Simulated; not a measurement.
# C7H6MoO5S: single points with varied inputs, part 2 of 2

Gaussian basis; the settings change from run to run. The steps go on from the part before.

## 6. B2PLYP/ANO-RCC-VTZP

This run has multiplicity 3, the search for lower states set to off.

Input file in.yaml:

```yaml
crystal:
  periodic: [false, false, false]
  atoms:
    - {symbol: C, position_ang: [-1.400862, -0.269848, 2.025735]}
    - {symbol: S, position_ang: [-0.110783, -1.050165, 1.047855]}
    - {symbol: C, position_ang: [1.318171, -0.562902, 2.022585]}
    - {symbol: Mo, position_ang: [0.010579, 0.117195, -1.223252]}
    - {symbol: C, position_ang: [0.099036, 0.996431, -2.994383]}
    - {symbol: O, position_ang: [0.150691, 1.512505, -4.015121]}
    - {symbol: C, position_ang: [-2.016545, 0.319726, -1.273790]}
    - {symbol: O, position_ang: [-3.148550, 0.448553, -1.331171]}
    - {symbol: C, position_ang: [0.175004, 1.928340, -0.314468]}
    - {symbol: O, position_ang: [0.268869, 2.949180, 0.188486]}
    - {symbol: C, position_ang: [-0.151864, -1.699680, -2.148646]}
    - {symbol: O, position_ang: [-0.240009, -2.696640, -2.691932]}
    - {symbol: C, position_ang: [2.040722, -0.053431, -1.256755]}
    - {symbol: O, position_ang: [3.177699, -0.133176, -1.304649]}
    - {symbol: H, position_ang: [-1.407393, -0.699424, 3.028320]}
    - {symbol: H, position_ang: [-2.351163, -0.481782, 1.537536]}
    - {symbol: H, position_ang: [-1.251527, 0.809040, 2.074635]}
    - {symbol: H, position_ang: [2.200040, -0.974483, 1.533465]}
    - {symbol: H, position_ang: [1.403658, 0.522991, 2.069601]}
    - {symbol: H, position_ang: [1.234237, -0.982419, 3.025940]}
basis:
  gaussian: {orbitals: ANO-RCC-VTZP}
magnetization: {spin_polarized: true, initial_magnetization: 2}
hamiltonian: {xc: {name: B2PLYP}}
scf: {lower_state_search: off}
```

Launch:

```console
> dft run in.yaml --threads 11 --pin off --events-out ev --progress --plain --max-ram 120832MiB --backend cuda --devices 0, --max-vram 75GiB
```

Output (excerpt; [...] marks lines left out):

```text
Functional definition: B2PLYP
  name "B2PLYP"
  cite "Grimme, J. Chem. Phys. 124, 034108 (2006) doi:10.1063/1.2148954"
  cite "Becke, Phys. Rev. A 38, 3098 (1988) doi:10.1103/PhysRevA.38.3098"
  cite "Lee, Yang & Parr, Phys. Rev. B 37, 785 (1988) doi:10.1103/PhysRevB.37.785"
[...]
3348 factors; integrals over basis functions are off by at most 1.2e-3 eV
[...]
mean field -138583.89896001 eV, -5092.8643512400 hartree, gradient 8.5e-6 eV, S^2 2.011061; 0 other end points of the search recorded, 0 dependent functions left out
31 core orbitals not correlated: weight in the atoms' cores, before any rotation towards them, 1.000 or more for the frozen orbitals, at most 0.000 for the correlated occupied ones
reference -138583.89926910 eV, -5092.8643625987 hartree; 43, 41 occupied and 472, 474 virtual orbitals, 3348 factors
second order -102.67921243 eV of doubles, -0.00000000 eV of singles
Total energy: -138611.62265646 eV, -5093.8831782924 hartree
Relativity: scalar
Checks for a lower state left out: stability, starts, cluster_reference, orbital_swaps, neighbouring_geometries, increment
```

Run time: 18 s. Hardware: 1 × H100 with 11 threads of AMD EPYC 7R13, shared host; peak host memory 5.1 GiB.

⟨S²⟩ 2.011.

## 7. RPA/cc-pVTZ-DK

Set apart from the defaults: atoms shaken by 0.15 Å, the search for lower states set to off.

Input file in.yaml:

```yaml
crystal:
  periodic: [false, false, false]
  atoms:
    - {symbol: C, position_ang: [-1.224787, -0.314612, 2.317438]}
    - {symbol: S, position_ang: [0.099205, -1.207021, 0.756262]}
    - {symbol: C, position_ang: [1.191796, -0.419582, 2.175990]}
    - {symbol: Mo, position_ang: [-0.071171, 0.267716, -1.240273]}
    - {symbol: C, position_ang: [0.251440, 1.024341, -3.140590]}
    - {symbol: O, position_ang: [0.291707, 1.864552, -4.247985]}
    - {symbol: C, position_ang: [-1.842422, -0.109248, -1.310525]}
    - {symbol: O, position_ang: [-3.119043, 0.433141, -1.321489]}
    - {symbol: C, position_ang: [0.098996, 2.008972, -0.516483]}
    - {symbol: O, position_ang: [0.253190, 3.053080, 0.018060]}
    - {symbol: C, position_ang: [0.029952, -1.650097, -2.157674]}
    - {symbol: O, position_ang: [-0.333178, -2.663404, -2.728156]}
    - {symbol: C, position_ang: [2.225253, -0.163436, -1.270209]}
    - {symbol: O, position_ang: [2.999466, -0.181234, -1.562545]}
    - {symbol: H, position_ang: [-1.452717, -1.076848, 3.010456]}
    - {symbol: H, position_ang: [-2.503757, -0.348236, 1.554375]}
    - {symbol: H, position_ang: [-1.367876, 0.826550, 2.138319]}
    - {symbol: H, position_ang: [2.365822, -1.376596, 1.610156]}
    - {symbol: H, position_ang: [1.572718, 0.519285, 2.172136]}
    - {symbol: H, position_ang: [1.454058, -0.963248, 3.071315]}
basis:
  gaussian: {orbitals: cc-pVTZ-DK}
hamiltonian: {xc: {name: HSE06}}
correlation: {method: rpa}
scf: {lower_state_search: off}
```

The command is unchanged.

Output (excerpt; [...] marks lines left out):

```text
Functional definition: HSE06
  name "HSE06"
  cite "Heyd, Scuseria & Ernzerhof, J. Chem. Phys. 118, 8207 (2003) doi:10.1063/1.1564060"
  cite "Krukau, Vydrov, Izmaylov & Scuseria, J. Chem. Phys. 125, 224106 (2006) doi:10.1063/1.2404663"
  cite "Heyd & Scuseria, J. Chem. Phys. 120, 7274 (2004) doi:10.1063/1.1668634"
  cite "Ernzerhof & Perdew, J. Chem. Phys. 109, 3313 (1998) doi:10.1063/1.476928"
  cite "Perdew, Burke & Ernzerhof, Phys. Rev. Lett. 77, 3865 (1996) doi:10.1103/PhysRevLett.77.3865"
  parent pbe
[...]
  # The whole range is PBE's own exchange, as in plane waves. The composition of these papers is wPBEh.
[...]
3379 factors; integrals over basis functions are off by at most 1.2e-3 eV
193 factors; integrals over basis functions are off by at most 2.5e-7 eV
[...]
mean field -138581.86229965 eV, -5092.7895053521 hartree, gradient 4.8e-6 eV, S^2 0.000000; 0 other end points of the search recorded, 0 dependent functions left out
31 core orbitals not correlated: weight in the atoms' cores, before any rotation towards them, 1.000 or more for the frozen orbitals, at most 0.000 for the correlated occupied ones
reference -138428.77012573 eV, -5087.1634717302 hartree; 42, 42 occupied and 482, 482 virtual orbitals, 3379 factors
Total energy: -138546.65031874 eV, -5091.4954889211 hartree
Relativity: scalar
Checks for a lower state left out: stability, starts, cluster_reference, orbital_swaps, neighbouring_geometries, increment
```

Run time: 8 s. Hardware: 1 × H100 with 11 threads of AMD EPYC 7R13, shared host; peak host memory 3.6 GiB.

## 8. PBE0-DH/def2-mTZVP

Options: charge -1, multiplicity 2, atoms shaken by 0.08 Å, the search for lower states set to light.

Input file in.yaml:

```yaml
crystal:
  periodic: [false, false, false]
  atoms:
    - {symbol: C, position_ang: [-1.400845, -0.209785, 2.014316]}
    - {symbol: S, position_ang: [-0.235471, -1.033154, 1.023468]}
    - {symbol: C, position_ang: [1.333846, -0.565747, 1.914606]}
    - {symbol: Mo, position_ang: [-0.043334, 0.133768, -1.174342]}
    - {symbol: C, position_ang: [0.181867, 0.944734, -2.977566]}
    - {symbol: O, position_ang: [0.168403, 1.446045, -4.111856]}
    - {symbol: C, position_ang: [-1.918704, 0.312716, -1.248015]}
    - {symbol: O, position_ang: [-3.115798, 0.471887, -1.310817]}
    - {symbol: C, position_ang: [0.213296, 1.918156, -0.270006]}
    - {symbol: O, position_ang: [0.454029, 2.905286, 0.142037]}
    - {symbol: C, position_ang: [-0.095350, -1.605056, -2.201599]}
    - {symbol: O, position_ang: [-0.194592, -2.730066, -2.813867]}
    - {symbol: C, position_ang: [2.149979, 0.065307, -1.156413]}
    - {symbol: O, position_ang: [3.188070, -0.035231, -1.350099]}
    - {symbol: H, position_ang: [-1.492844, -0.817138, 3.136945]}
    - {symbol: H, position_ang: [-2.217931, -0.536882, 1.485552]}
    - {symbol: H, position_ang: [-1.221980, 0.918778, 2.090609]}
    - {symbol: H, position_ang: [2.092550, -0.910837, 1.521452]}
    - {symbol: H, position_ang: [1.404361, 0.470665, 2.097989]}
    - {symbol: H, position_ang: [1.336394, -1.075601, 2.967229]}
basis:
  gaussian: {orbitals: def2-mTZVP}
total_charge: -1
magnetization: {spin_polarized: true, initial_magnetization: 1}
hamiltonian: {xc: {name: PBE0-DH}}
scf: {lower_state_search: light}
output: {forces: true}
```

Launched as before.

Output (excerpt; [...] marks lines left out):

```text
Functional definition: PBE0-DH
  name "PBE0-DH"
  cite "Brémond & Adamo, J. Chem. Phys. 135, 024106 (2011) doi:10.1063/1.3604569"
  cite "Perdew, Burke & Ernzerhof, Phys. Rev. Lett. 77, 3865 (1996) doi:10.1103/PhysRevLett.77.3865"
[...]
3067 factors; integrals over basis functions are off by at most 1.1e-3 eV
[...]
mean field -30250.83844166 eV, -1111.6978079764 hartree, gradient 7.7e-6 eV, S^2 0.784113; 6 other end points of the search recorded, 0 dependent functions left out
17 core orbitals not correlated: weight in the atoms' cores, before any rotation towards them, 1.000 or more for the frozen orbitals, at most 0.000 for the correlated occupied ones
reference -30250.83848074 eV, -1111.6978094125 hartree; 43, 42 occupied and 266, 267 virtual orbitals, 3067 factors
second order -86.28826330 eV of doubles, -0.00000000 eV of singles
[...]
Atom 10 at    -0.095350    -1.605056    -2.201599 Å, force    -1.070038    -7.371304    -2.987458 eV/Å
Atom 11 at    -0.194592    -2.730066    -2.813867 Å, force     0.815916     7.009626     3.466226 eV/Å
Atom 12 at     2.149979     0.065307    -1.156413 Å, force   -13.492022     0.353642     2.646273 eV/Å
Atom 13 at     3.188070    -0.035231    -1.350099 Å, force    13.070238    -0.844626    -2.465645 eV/Å
Atom 14 at    -1.492844    -0.817138     3.136945 Å, force     0.394194     2.169951    -3.068070 eV/Å
Atom 15 at    -2.217931    -0.536882     1.485552 Å, force    -2.756519     0.319227    -0.864373 eV/Å
Atom 16 at    -1.221980     0.918778     2.090609 Å, force    -0.605706    -1.784343    -0.083136 eV/Å
Atom 17 at     2.092550    -0.910837     1.521452 Å, force     7.403268    -3.284037    -4.673729 eV/Å
Atom 18 at     1.404361     0.470665     2.097989 Å, force    -0.072076     1.212829    -0.184500 eV/Å
Atom 19 at     1.336394    -1.075601     2.967229 Å, force    -0.342909     0.900120    -1.683180 eV/Å
Dipole moment:     0.619919     0.122333     1.575878 e Å
```

It took 11 s on 1 × H100 with 11 threads of AMD EPYC 7R13, shared host; peak host memory 3.3 GiB.

Largest force 13.754 eV/Å, ⟨S²⟩ 0.784.

## 9. All runs side by side

| level | charge | multiplicity | geometry | functions | energy (eV) | time |
| --- | --- | --- | --- | --- | --- | --- |
| CAM-B3LYP/def2-TZVP | 0 | 1 | relaxed | 485 | -30321.788 | 2.6 s |
| HSE06/def2-TZVPP | 0 | 1 | relaxed | 554 | -30270.058 | 2.4 s |
| r2SCAN0/cc-pVTZ-DK | 0 | 1 | shaken | 555 | -138625.947 | 4.4 s |
| SVWN5/cc-pVTZ-DK | 0 | 1 | relaxed | 555 | -138337.235 | 16 s |
| B2PLYP/ANO-RCC-VTZP | 0 | 3 | relaxed | 546 | -138611.623 | 18 s |
| RPA/cc-pVTZ-DK | 0 | 1 | shaken | 555 | -138546.650 | 8 s |
| PBE0-DH/def2-mTZVP | -1 | 2 | shaken | 326 | -30261.625 | 11 s |

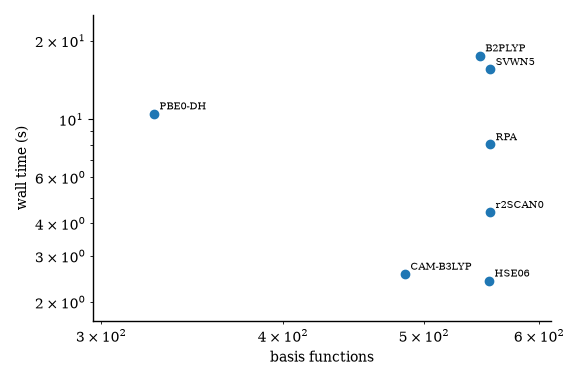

Wall time against the number of basis functions (shared host).

## 10. What came out

What follows sums up all 2 parts.

| quantity | value |
| --- | --- |
| runs | 7 |
| quickest | HSE06/def2-TZVPP, 2.4 s |
| slowest | B2PLYP/ANO-RCC-VTZP, 18 s |
| spread of total energies, same state and geometry | 108067.2 eV |

Run time spans a factor of 7, from HSE06/def2-TZVPP to B2PLYP/ANO-RCC-VTZP. The jobs differ in tasks and options as well as level. Total energies at one charge and spin differ by 108067 eV between levels, so only differences within one level mean anything. Some of these runs are scalar-relativistic and others not, which shifts the totals of all-electron atoms past neon by eV; core potentials, where a basis has them, take the core out of the total altogether. At the PBE0-D4/def2-TZVP geometry and in the same state, runs without warnings or point charges leave forces up to 1.33 eV/Å (SVWN5/cc-pVTZ-DK), against 15.1 eV/Å where the atoms were moved.
